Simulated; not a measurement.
**NaS+ (triplet): correlated methods under varied settings at distance S1–Na2 = 2.321 Å**

Aim: run NaS+ (triplet) at one geometry under a spread of methods and options, and see what each costs and gives.

The runs use an electronic-structure code, Gaussian basis; the settings change from run to run.

61 further runs of the same task are left out: 46 for a known fault of the program, 12 that didn't finish, 3 set aside as unsound or not needed.

### 1 The geometry

The geometry derives from a PBE0/def2-TZVP stationary point (not a proven minimum). One bond is set to the value named and the two fragments are kept rigid.

2 atoms, charge 1, spin multiplicity 3.

Atoms are counted from 1 here; the program's logs count them from 0.

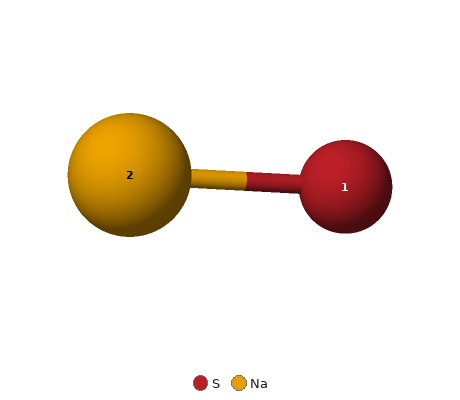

The geometry (sulfur red, sodium amber); atoms are numbered from 1 in the order of the file.

Coordinates:

```
S     0.0000    0.0000    0.0000
Na    0.0000    0.0000    2.3210
```

### 2 CASSCF(4,3)/def2-SVP

in.yaml

```yaml
crystal:
  periodic: [false, false, false]
  atoms:
    - {symbol: S, position_ang: [0.000000, 0.000000, 0.000000]}
    - {symbol: Na, position_ang: [0.000000, 0.000000, 2.321000]}
basis:
  gaussian: {orbitals: def2-SVP}
total_charge: 1
magnetization: {spin_polarized: false, initial_magnetization: 2}
correlation: {active_space: {window: {electrons: 4, orbitals: 3}, states: [{multiplicity: 3, weights: [1, 1]}], root: 0}}
accuracy: high
scf: {lower_state_search: full}
```

Command:

```sh
> dft run in.yaml --threads 1 --pin off --events-out ev --progress --plain --max-ram 2393MiB
```

The log of the run:

```text
Functional definition: HF
  name "HF"
  cite "Fock, Z. Phys. 61, 126 (1930) doi:10.1007/BF01340294"
  parent pbe
  exchange = exact_x
  correlation = 0
525 factors; integrals over basis functions are off by at most 3.6e-9 eV
mean field evaluation 1: about -15210.1149 eV, gradient 9.5e0 eV
mean field evaluation 2: about -15210.1322 eV, gradient 9.5e0 eV
mean field evaluation 4: about -15210.4116 eV, gradient 3.5e-1 eV
mean field evaluation 8: about -15210.4121 eV, gradient 1.4e-4 eV
mean field evaluation 16: about -15209.9760 eV, gradient 6.8e-5 eV
mean field evaluation 32: about -15210.1748 eV, gradient 2.0e0 eV
mean field evaluation 64: about -15210.4121 eV, gradient 2.8e-8 eV
mean field evaluation 96: about -15210.4121 eV, gradient 3.0e-4 eV
mean field -15210.41209218 eV, -558.9723344001 hartree, gradient 3.0e-8 eV, S^2 2.000000; 11 other end points of the search recorded, 0 dependent functions left out
reference -15210.41209218 eV, -558.9723344001 hartree; 14, 12 occupied and 19, 21 virtual orbitals, 525 factors
state -15210.39705939 eV, -558.9717819550 hartree
state -15209.95826321 eV, -558.9556564931 hartree
Total energy: -15210.39705939 eV, -558.9717819550 hartree
```

It took 0.75 s on 1 thread of Arm Neoverse V1, shared host.

From the report: 9 determinants; active occupations (of the averaged states) 1.50, 1.50, 1.00.

### 3 MRCISD+Q(6,5)/cc-pVDZ

in.yaml

```yaml
crystal:
  periodic: [false, false, false]
  atoms:
    - {symbol: S, position_ang: [0.000000, 0.000000, 0.000000]}
    - {symbol: Na, position_ang: [0.000000, 0.000000, 2.321000]}
basis:
  gaussian: {orbitals: cc-pVDZ}
total_charge: 1
magnetization: {spin_polarized: false, initial_magnetization: 2}
correlation: {method: fic_mrcisd_q, electrons: outside_noble_gas, active_space: {window: {electrons: 6, orbitals: 5}}}
accuracy: high
```

The command is unchanged.

The log of the run:

```text
Functional definition: HF
  name "HF"
  cite "Fock, Z. Phys. 61, 126 (1930) doi:10.1007/BF01340294"
  parent pbe
  exchange = exact_x
  correlation = 0
701 factors; integrals over basis functions are off by at most 3.1e-9 eV
mean field evaluation 1: about -15215.1337 eV, gradient 9.7e0 eV
mean field evaluation 2: about -15215.1565 eV, gradient 9.7e0 eV
mean field evaluation 4: about -15215.4613 eV, gradient 4.1e-1 eV
mean field evaluation 8: about -15215.4615 eV, gradient 4.2e-4 eV
mean field evaluation 16: about -15215.0076 eV, gradient 7.6e-2 eV
mean field evaluation 32: about -15215.4559 eV, gradient 1.8e-1 eV
mean field -15215.46149656 eV, -559.1578965882 hartree, gradient 2.2e-8 eV, S^2 2.000000; 7 other end points of the search recorded, 0 dependent functions left out
reference -15215.46149656 eV, -559.1578965882 hartree; 14, 12 occupied and 22, 24 virtual orbitals, 701 factors
state -15215.84517589 eV, -559.1719965437 hartree
contracted CI cycle   1: correlation 0.00000000 eV, 0.0000000000 hartree, residual 1.17e1 eV
contracted CI cycle   2: correlation -2.42747597 eV, -0.0892080967 hartree, residual 1.86e0 eV
contracted CI cycle   3: correlation -2.49591304 eV, -0.0917231123 hartree, residual 3.11e-1 eV
contracted CI cycle   4: correlation -2.49807238 eV, -0.0918024669 hartree, residual 7.26e-2 eV
contracted CI cycle   5: correlation -2.49818929 eV, -0.0918067631 hartree, residual 1.43e-2 eV
contracted CI cycle   6: correlation -2.49819440 eV, -0.0918069509 hartree, residual 3.58e-3 eV
contracted CI cycle   7: correlation -2.49819471 eV, -0.0918069621 hartree, residual 8.46e-4 eV
contracted CI cycle   8: correlation -2.49819472 eV, -0.0918069627 hartree, residual 1.66e-4 eV
contracted CI cycle   9: correlation -2.49819472 eV, -0.0918069627 hartree, residual 3.12e-5 eV
contracted CI cycle  10: correlation -2.49819472 eV, -0.0918069627 hartree, residual 6.22e-6 eV
contracted CI cycle  11: correlation -2.49819472 eV, -0.0918069627 hartree, residual 1.22e-6 eV
state -15215.84517589 eV, -559.1719965437 hartree; corrected -15218.46678769 eV, -559.2683390002 hartree
Total energy: -15218.46678769 eV, -559.2683390002 hartree
```

Wall time 1.5 s (1 thread of Arm Neoverse V1, shared host).

From the report: 24 determinants; active occupations 1.99, 1.99, 1.00, 1.00, 0.01.

### 4 NEVPT2(2,6)/cc-pVDZ

in.yaml

```yaml
crystal:
  periodic: [false, false, false]
  atoms:
    - {symbol: S, position_ang: [0.000000, 0.000000, 0.000000]}
    - {symbol: Na, position_ang: [0.000000, 0.000000, 2.321000]}
basis:
  gaussian: {orbitals: cc-pVDZ}
total_charge: 1
magnetization: {spin_polarized: false, initial_magnetization: 2}
correlation: {method: sc_nevpt2, electrons: outside_noble_gas, active_space: {window: {electrons: 2, orbitals: 6}}}
```

Same command.

The log of the run:

```text
Functional definition: HF
  name "HF"
  cite "Fock, Z. Phys. 61, 126 (1930) doi:10.1007/BF01340294"
  parent pbe
  exchange = exact_x
  correlation = 0
359 factors; integrals over basis functions are off by at most 2.9e-4 eV
mean field evaluation 1: about -15215.1322 eV, gradient 9.7e0 eV
mean field evaluation 2: about -15215.1569 eV, gradient 9.7e0 eV
mean field evaluation 4: about -15215.4609 eV, gradient 4.1e-1 eV
mean field evaluation 8: about -15215.4613 eV, gradient 5.4e-4 eV
mean field evaluation 16: about -15215.0076 eV, gradient 8.9e-5 eV
mean field evaluation 32: about -15215.2157 eV, gradient 1.9e0 eV
mean field -15215.46127229 eV, -559.1578883467 hartree, gradient 2.3e-6 eV, S^2 2.000000; 7 other end points of the search recorded, 0 dependent functions left out
reference -15215.46127229 eV, -559.1578883467 hartree; 14, 12 occupied and 22, 24 virtual orbitals, 359 factors
state -15215.63025880 eV, -559.1640984864 hartree
state -15215.63025880 eV, -559.1640984864 hartree; corrected -15217.97481090 eV, -559.2502591867 hartree
Total energy: -15217.97481090 eV, -559.2502591867 hartree
```

Wall time 2.4 s (1 thread of Arm Neoverse V1, shared host).

From the report: 10 determinants; active occupations 1.00, 1.00, 0.00, 0.00, 0.00, 0.00.

### 5 MP2 on UHF/cc-pVDZ

in.yaml

```yaml
crystal:
  periodic: [false, false, false]
  atoms:
    - {symbol: S, position_ang: [0.000000, 0.000000, 0.000000]}
    - {symbol: Na, position_ang: [0.000000, 0.000000, 2.321000]}
basis:
  gaussian: {orbitals: cc-pVDZ}
total_charge: 1
magnetization: {spin_polarized: true, initial_magnetization: 2}
correlation: {method: mp2, electrons: valence}
accuracy: high
```

Launched as before.

The log of the run:

```text
Functional definition: HF
  name "HF"
  cite "Fock, Z. Phys. 61, 126 (1930) doi:10.1007/BF01340294"
  parent pbe
  exchange = exact_x
  correlation = 0
701 factors; integrals over basis functions are off by at most 3.1e-9 eV
mean field evaluation 1: about -15215.0543 eV, gradient 8.8e0 eV
mean field evaluation 2: about -15215.0811 eV, gradient 8.8e0 eV
mean field evaluation 4: about -15215.5735 eV, gradient 5.6e-1 eV
mean field evaluation 8: about -15215.5778 eV, gradient 2.1e-3 eV
mean field evaluation 16: about -15215.1085 eV, gradient 1.1e0 eV
mean field evaluation 32: about -15215.5738 eV, gradient 1.1e-1 eV
mean field -15215.57778503 eV, -559.1621701107 hartree, gradient 4.7e-8 eV, S^2 2.007999; 7 other end points of the search recorded, 0 dependent functions left out
6 core orbitals not correlated: weight in the atoms' cores, before any rotation towards them, 1.000 or more for the frozen orbitals, at most 0.000 for the correlated occupied ones
reference -15215.57778503 eV, -559.1621701107 hartree; 8, 6 occupied and 22, 24 virtual orbitals, 701 factors
second order -2.33855208 eV of doubles, -0.00000000 eV of singles
Total energy: -15217.91633711 eV, -559.2481103145 hartree
```

Run time: 0.81 s. Hardware: 1 thread of Arm Neoverse V1, shared host.

From the report: ⟨S²⟩ of the determinant 2.008 (pure triplet: 2.00).

### 6 HF/cc-pVDZ

in.yaml

```yaml
crystal:
  periodic: [false, false, false]
  atoms:
    - {symbol: S, position_ang: [0.000000, 0.000000, 0.000000]}
    - {symbol: Na, position_ang: [0.000000, 0.000000, 2.321000]}
basis:
  gaussian: {orbitals: cc-pVDZ, fitting: {mean_field: def2-universal-jkfit}}
total_charge: 1
magnetization: {spin_polarized: true, initial_magnetization: 2}
hamiltonian: {xc: hf}
output: {orbitals: {seedname: orbitals}}
```

Launched as before.

The log of the run:

```text
Functional definition: HF
  name "HF"
  cite "Fock, Z. Phys. 61, 126 (1930) doi:10.1007/BF01340294"
  parent pbe
  exchange = exact_x
  correlation = 0
240 factors; integrals over basis functions are off by at most 2.0e-1 eV
mean field evaluation 1: about -15215.0802 eV, gradient 8.8e0 eV
mean field evaluation 2: about -15215.5557 eV, gradient 1.7e0 eV
mean field evaluation 4: about -15215.5770 eV, gradient 1.3e-1 eV
mean field evaluation 8: about -15213.8053 eV, gradient 1.2e1 eV
mean field evaluation 16: about -15214.9775 eV, gradient 3.9e0 eV
mean field evaluation 32: about -15215.1546 eV, gradient 6.1e-1 eV
mean field -15215.57730713 eV, -559.1621525484 hartree, gradient 7.4e-6 eV, S^2 2.007998; 3 other end points of the search recorded, 0 dependent functions left out
reference -15215.57730713 eV, -559.1621525484 hartree; 14, 12 occupied and 22, 24 virtual orbitals, 240 factors
Total energy: -15215.57730713 eV, -559.1621525484 hartree
```

Run time: 0.27 s. Hardware: 1 thread of Arm Neoverse V1, shared host.

From the report: ⟨S²⟩ of the determinant 2.008 (pure triplet: 2.00).

### 7 CCSDT(Q) on ROHF/cc-pVDZ

in.yaml

```yaml
crystal:
  periodic: [false, false, false]
  atoms:
    - {symbol: S, position_ang: [0.000000, 0.000000, 0.000000]}
    - {symbol: Na, position_ang: [0.000000, 0.000000, 2.321000]}
basis:
  gaussian: {orbitals: cc-pVDZ}
total_charge: 1
magnetization: {spin_polarized: false, initial_magnetization: 2}
correlation: {method: ccsdt_q, electrons: outside_noble_gas}
scf: {lower_state_search: light}
```

The command is unchanged.

The log of the run:

```text
Functional definition: HF
  name "HF"
  cite "Fock, Z. Phys. 61, 126 (1930) doi:10.1007/BF01340294"
  parent pbe
  exchange = exact_x
  correlation = 0
663 factors; integrals over basis functions are off by at most 9.1e-8 eV
mean field evaluation 1: about -15215.1337 eV, gradient 9.7e0 eV
mean field evaluation 2: about -15215.1565 eV, gradient 9.7e0 eV
mean field evaluation 4: about -15215.4611 eV, gradient 4.1e-1 eV
mean field evaluation 8: about -15215.4615 eV, gradient 4.3e-4 eV
mean field evaluation 16: about -15215.4602 eV, gradient 4.4e-1 eV
mean field evaluation 32: about -15215.4043 eV, gradient 2.7e0 eV
mean field evaluation 64: about -15215.0065 eV, gradient 3.3e-1 eV
mean field evaluation 96: about -15215.4536 eV, gradient 9.1e-1 eV
mean field -15215.46149651 eV, -559.1578965866 hartree, gradient 2.1e-6 eV, S^2 2.000000; 7 other end points of the search recorded, 0 dependent functions left out
mean field evaluation 128: about -15215.4683 eV, gradient 7.0e-1 eV
determinant -15215.46149651 eV, -559.1578965866 hartree, with singles and doubles -15218.39301288 eV, -559.2656278259 hartree
determinant -15215.00781287 eV, -559.1412240204 hartree, with singles and doubles -15217.95307471 eV, -559.2494603966 hartree
determinant -15215.46149651 eV, -559.1578965866 hartree, with singles and doubles -15218.39830684 eV, -559.2658223753 hartree
determinant -15215.00781287 eV, -559.1412240204 hartree, with singles and doubles -15217.95745403 eV, -559.2496213334 hartree
mean field evaluation 160: about -15215.4615 eV, gradient 1.0e-5 eV
10 core orbitals not correlated: weight in the atoms' cores, before any rotation towards them, 0.999 or more for the frozen orbitals, at most 0.001 for the correlated occupied ones
reference -15215.46149651 eV, -559.1578965866 hartree; 4, 2 occupied and 22, 24 virtual orbitals, 663 factors
second order -2.36695908 eV of doubles, -0.07819550 eV of singles
cycle   1  -2.83416754 eV  change   -3.9e-1 eV  update   4.0e-2
cycle   2  -2.97339566 eV  change   -1.4e-1 eV  update   1.4e-2
cycle   3  -2.98360176 eV  change   -1.0e-2 eV  update   3.9e-3
cycle   4  -2.98487620 eV  change   -1.3e-3 eV  update   1.7e-3
cycle   5  -2.98429403 eV  change    5.8e-4 eV  update   8.3e-4
cycle   6  -2.98431588 eV  change   -2.2e-5 eV  update   4.2e-4
cycle   7  -2.98461817 eV  change   -3.0e-4 eV  update   2.1e-4
cycle   8  -2.98459643 eV  change    2.2e-5 eV  update   7.6e-5
cycle   9  -2.98454456 eV  change    5.2e-5 eV  update   3.4e-5
cycle  10  -2.98454586 eV  change   -1.3e-6 eV  update   1.4e-5
cycle  11  -2.98455095 eV  change   -5.1e-6 eV  update   6.8e-6
cycle  12  -2.98455378 eV  change   -2.8e-6 eV  update   4.1e-6
cycle  13  -2.98455302 eV  change    7.6e-7 eV  update   2.1e-6
cycle  14  -2.98455263 eV  change    3.9e-7 eV  update   1.5e-6
cycle  15  -2.98455249 eV  change    1.4e-7 eV  update   6.8e-7
perturbative correction -0.00319184 eV, -0.0001172978 hartree
Total energy: -15218.44924084 eV, -559.2676941655 hartree
```

Wall time 4.1 s (1 thread of Arm Neoverse V1, shared host).

From the report: correlation -2.9877 eV; T1 0.014; largest double amplitude 0.05.

### 8 MP2 on ROHF/STO-3G

in.yaml

```yaml
crystal:
  periodic: [false, false, false]
  atoms:
    - {symbol: S, position_ang: [0.000000, 0.000000, 0.000000]}
    - {symbol: Na, position_ang: [0.000000, 0.000000, 2.321000]}
basis:
  gaussian: {orbitals: STO-3G}
total_charge: 1
magnetization: {spin_polarized: false, initial_magnetization: 2}
correlation: {method: mp2, electrons: outside_noble_gas}
output: {forces: true}
```

Launched as before.

The log of the run:

```text
Functional definition: HF
  name "HF"
  cite "Fock, Z. Phys. 61, 126 (1930) doi:10.1007/BF01340294"
  parent pbe
  exchange = exact_x
  correlation = 0
174 factors; integrals over basis functions are off by at most 1.8e-4 eV
mean field evaluation 1: about -15046.4109 eV, gradient 9.2e0 eV
mean field evaluation 2: about -15046.4144 eV, gradient 9.3e0 eV
mean field evaluation 4: about -15046.6492 eV, gradient 3.4e-1 eV
mean field evaluation 8: about -15046.6498 eV, gradient 7.2e-5 eV
mean field evaluation 16: about -15045.8221 eV, gradient 9.8e-7 eV
mean field evaluation 32: about -15045.8221 eV, gradient 2.4e-4 eV
mean field -15046.64978091 eV, -552.9541804629 hartree, gradient 1.3e-6 eV, S^2 2.000000; 7 other end points of the search recorded, 0 dependent functions left out
mean field evaluation 64: about -15046.2553 eV, gradient 9.5e-1 eV
10 core orbitals not correlated: weight in the atoms' cores, before any rotation towards them, 1.000 or more for the frozen orbitals, at most 0.000 for the correlated occupied ones
reference -15046.64978091 eV, -552.9541804629 hartree; 4, 2 occupied and 4, 6 virtual orbitals, 174 factors
second order -0.06370236 eV of doubles, -0.01662244 eV of singles
the calculation of the forces begins
Total energy: -15046.73010571 eV, -552.9571323449 hartree
Atom 0 at     0.000000     0.000000     0.000000 Å, force     0.000000    -0.000000    -1.210926 eV/Å
Atom 1 at     0.000000     0.000000     2.321000 Å, force    -0.000000     0.000000     1.210926 eV/Å
Dipole moment:     0.000000     0.000000     1.102699 e Å
```

It took 0.21 s on 1 thread of Arm Neoverse V1, shared host.

### 9 MP2 on ROHF/cc-pVDZ

in.yaml

```yaml
crystal:
  periodic: [false, false, false]
  atoms:
    - {symbol: S, position_ang: [0.000000, 0.000000, 0.000000]}
    - {symbol: Na, position_ang: [0.000000, 0.000000, 2.321000]}
basis:
  gaussian: {orbitals: cc-pVDZ}
total_charge: 1
magnetization: {spin_polarized: false, initial_magnetization: 2}
correlation: {method: mp2, electrons: valence}
scf: {lower_state_search: light}
```

Launched as before.

The log of the run:

```text
Functional definition: HF
  name "HF"
  cite "Fock, Z. Phys. 61, 126 (1930) doi:10.1007/BF01340294"
  parent pbe
  exchange = exact_x
  correlation = 0
359 factors; integrals over basis functions are off by at most 2.9e-4 eV
mean field evaluation 1: about -15215.1322 eV, gradient 9.7e0 eV
mean field evaluation 2: about -15215.1569 eV, gradient 9.7e0 eV
mean field evaluation 4: about -15215.4609 eV, gradient 4.1e-1 eV
mean field evaluation 8: about -15215.4613 eV, gradient 5.4e-4 eV
mean field evaluation 16: about -15215.0076 eV, gradient 8.9e-5 eV
mean field evaluation 32: about -15215.2157 eV, gradient 1.9e0 eV
mean field -15215.46127229 eV, -559.1578883467 hartree, gradient 2.3e-6 eV, S^2 2.000000; 7 other end points of the search recorded, 0 dependent functions left out
mean field evaluation 64: about -15215.5776 eV, gradient 2.3e-3 eV
6 core orbitals not correlated: weight in the atoms' cores, before any rotation towards them, 1.000 or more for the frozen orbitals, at most 0.000 for the correlated occupied ones
reference -15215.46127229 eV, -559.1578883467 hartree; 8, 6 occupied and 22, 24 virtual orbitals, 359 factors
second order -2.39841360 eV of doubles, -0.07823671 eV of singles
Total energy: -15217.93792260 eV, -559.2489035668 hartree
```

Run time: 0.63 s. Hardware: 1 thread of Arm Neoverse V1, shared host.

### 10 CCSDT on ROHF/pcseg-2

in.yaml

```yaml
crystal:
  periodic: [false, false, false]
  atoms:
    - {symbol: S, position_ang: [0.000000, 0.000000, 0.000000]}
    - {symbol: Na, position_ang: [0.000000, 0.000000, 2.321000]}
basis:
  gaussian: {orbitals: pcseg-2}
total_charge: 1
magnetization: {spin_polarized: false, initial_magnetization: 2}
correlation: {method: ccsdt, electrons: outside_noble_gas}
```

Launched as before.

The log of the run:

```text
Functional definition: HF
  name "HF"
  cite "Fock, Z. Phys. 61, 126 (1930) doi:10.1007/BF01340294"
  parent pbe
  exchange = exact_x
  correlation = 0
654 factors; integrals over basis functions are off by at most 1.9e-7 eV
mean field evaluation 1: about -15215.0540 eV, gradient 1.3e1 eV
mean field evaluation 2: about -15215.0680 eV, gradient 1.3e1 eV
mean field evaluation 4: about -15215.4575 eV, gradient 4.9e-1 eV
mean field evaluation 8: about -15215.4590 eV, gradient 4.6e-4 eV
mean field evaluation 16: about -15214.8389 eV, gradient 7.7e0 eV
mean field evaluation 32: about -15215.3506 eV, gradient 8.6e-1 eV
mean field evaluation 64: about -15215.0289 eV, gradient 9.5e-4 eV
mean field evaluation 96: about -15215.4590 eV, gradient 4.2e-3 eV
mean field -15215.45904916 eV, -559.1578066480 hartree, gradient 5.7e-6 eV, S^2 2.000000; 7 other end points of the search recorded, 0 dependent functions left out
mean field evaluation 128: about -15215.6119 eV, gradient 5.7e-2 eV
determinant -15215.45904916 eV, -559.1578066480 hartree, with singles and doubles -15219.20462703 eV, -559.2954540958 hartree
determinant -15215.02885471 eV, -559.1419972936 hartree, with singles and doubles -15218.78083193 eV, -559.2798799133 hartree
determinant -15215.45904916 eV, -559.1578066480 hartree, with singles and doubles -15219.20041762 eV, -559.2952994029 hartree
determinant -15215.02885471 eV, -559.1419972936 hartree, with singles and doubles -15218.77726476 eV, -559.2797488222 hartree
10 core orbitals not correlated: weight in the atoms' cores, before any rotation towards them, 0.999 or more for the frozen orbitals, at most 0.001 for the correlated occupied ones
reference -15215.45904916 eV, -559.1578066480 hartree; 4, 2 occupied and 39, 41 virtual orbitals, 654 factors
second order -3.06674449 eV of doubles, -0.09596986 eV of singles
cycle   1  -3.61234872 eV  change   -4.5e-1 eV  update   4.8e-2
cycle   2  -3.87075915 eV  change   -2.6e-1 eV  update   1.8e-2
cycle   3  -3.86883772 eV  change    1.9e-3 eV  update   3.8e-3
cycle   4  -3.87071808 eV  change   -1.9e-3 eV  update   1.8e-3
cycle   5  -3.87119583 eV  change   -4.8e-4 eV  update   7.2e-4
cycle   6  -3.87066487 eV  change    5.3e-4 eV  update   3.9e-4
cycle   7  -3.87077639 eV  change   -1.1e-4 eV  update   1.7e-4
cycle   8  -3.87094548 eV  change   -1.7e-4 eV  update   7.9e-5
cycle   9  -3.87093891 eV  change    6.6e-6 eV  update   3.2e-5
cycle  10  -3.87090624 eV  change    3.3e-5 eV  update   1.4e-5
cycle  11  -3.87090479 eV  change    1.4e-6 eV  update   7.4e-6
cycle  12  -3.87091225 eV  change   -7.5e-6 eV  update   3.3e-6
cycle  13  -3.87091378 eV  change   -1.5e-6 eV  update   2.0e-6
cycle  14  -3.87091391 eV  change   -1.3e-7 eV  update   8.5e-7
cycle  15  -3.87091363 eV  change    2.8e-7 eV  update   4.3e-7
Total energy: -15219.32996279 eV, -559.3000601002 hartree
```

Run time: 8 s. Hardware: 1 thread of Arm Neoverse V1, shared host.

From the report: correlation -3.8709 eV; T1 0.016; largest double amplitude 0.04.

### 11 All runs side by side

Where basis and cores are those of an earlier FCI/cc-pVDZ run (-15218.4495 eV), and the state is the same kind, the miss against it is given.

```csv
level,correlated,functions,energy (eV),from FCI (meV),time
"CASSCF(4,3)/def2-SVP (lowest root of an average)",,33,-15210.3971,,0.75 s
"MRCISD+Q(6,5)/cc-pVDZ",outside noble gas,36,-15218.4668,-17.3,1.5 s
"NEVPT2(2,6)/cc-pVDZ",outside noble gas,36,-15217.9748,474.6,2.4 s
MP2 on UHF/cc-pVDZ,valence,36,-15217.9163,,0.81 s
HF/cc-pVDZ,,36,-15215.5773,2872.1,0.27 s
CCSDT(Q) on ROHF/cc-pVDZ,outside noble gas,36,-15218.4492,0.2,4.1 s
MP2 on ROHF/STO-3G,outside noble gas,18,-15046.7301,,0.21 s
MP2 on ROHF/cc-pVDZ,valence,36,-15217.9379,,0.63 s
CCSDT on ROHF/pcseg-2,outside noble gas,53,-15219.3300,,8 s
```

### 12 What came out

```
quantity                       value
    runs                           9
quickest  MP2 on ROHF/STO-3G, 0.21 s
 slowest  CCSDT on ROHF/pcseg-2, 8 s
```

**Reading.** Total energies in different bases, with other cores or another treatment of relativity can't be set against each other. CCSDT on ROHF/pcseg-2 took 38 times as long as MP2 on ROHF/STO-3G; the jobs differ in more than the method. Among the correlated runs with a miss given, it spans -17 to +475 meV. Hartree-Fock, CASSCF and CASCI lack dynamic correlation by design.
